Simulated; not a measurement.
# SiH$_{4}$: single-point calculation

The run: single-point calculation of SiH$_{4}$. Method and program: RKS r2SCAN-D4/def2-TZVPP.

The geometry comes from this level: PBE0-D4/def2-TZVP.

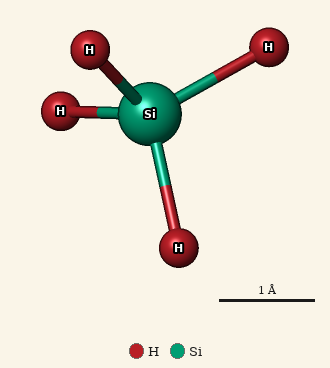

**Figure 1.** The structure (ball-and-stick view, seen at a tilt).

Input
```yaml
crystal:
  periodic: [false, false, false]
  atoms:
    - {symbol: H, position_ang: [-0.040655, 0.522989, 0.558254]}
    - {symbol: Si, position_ang: [0.019683, -0.513402, 1.619350]}
    - {symbol: H, position_ang: [-0.269642, 0.107940, 2.936254]}
    - {symbol: H, position_ang: [-0.986641, -1.567873, 1.338109]}
    - {symbol: H, position_ang: [1.375616, -1.117232, 1.644677]}
basis:
  gaussian: {orbitals: def2-TZVPP}
hamiltonian: {xc: r2scan, dispersion: d4}
```

Machine: 8 threads of Intel Xeon @ 2.50GHz, 54 GiB of memory available, shared host.

Launched with:
```bash
dft run in.yaml --threads 8 --pin off --events-out ev --progress --plain --max-ram 19148MiB
```

Log
```
Functional definition: r2SCAN
  name "r2SCAN"
  cite "Furness, Kaplan, Ning, Perdew & Sun, J. Phys. Chem. Lett. 11, 8208 (2020) doi:10.1021/acs.jpclett.0c02405"
  cite "Furness, Kaplan, Ning, Perdew & Sun, J. Phys. Chem. Lett. 11, 9248 (2020) doi:10.1021/acs.jpclett.0c03077"
  parent r2scan
  parameter k0 = 0.174
  parameter k1 = 0.065
  parameter a1 = 4.9479
  exchange = r2scan_x(k0 = k0, k1 = k1, a1 = a1)
  correlation = r2scan_c
524 factors; their error is unknown
mean field evaluation 1: about -7941.2674 eV, gradient 1.2e1 eV
mean field evaluation 2: about -7941.6618 eV, gradient 6.1e0 eV
mean field evaluation 4: about -7941.7752 eV, gradient 8.3e-2 eV
mean field evaluation 8: about -7941.7575 eV, gradient 1.5e-3 eV
mean field -7941.75745186 eV, -291.8542032393 hartree, gradient 1.9e-5 eV, S^2 0.000000; 0 other end points of the search recorded, 0 dependent functions left out
reference -7941.75746246 eV, -291.8542036287 hartree; 9, 9 occupied and 89, 89 virtual orbitals, 524 factors
Total energy: -7941.76703162 eV, -291.8545552888 hartree
```

Summary

| quantity | value |
| --- | --- |
| outcome | converged |
| total energy | −7941.7670 eV |
| mean-field energy | −7941.7575 eV |
| dispersion energy | −0.0096 eV |
| SCF solution under orbital rotations | stable |
| wall time | 0.6 s (CPU time 2.1 s) |
| peak memory | 0.54 GiB |
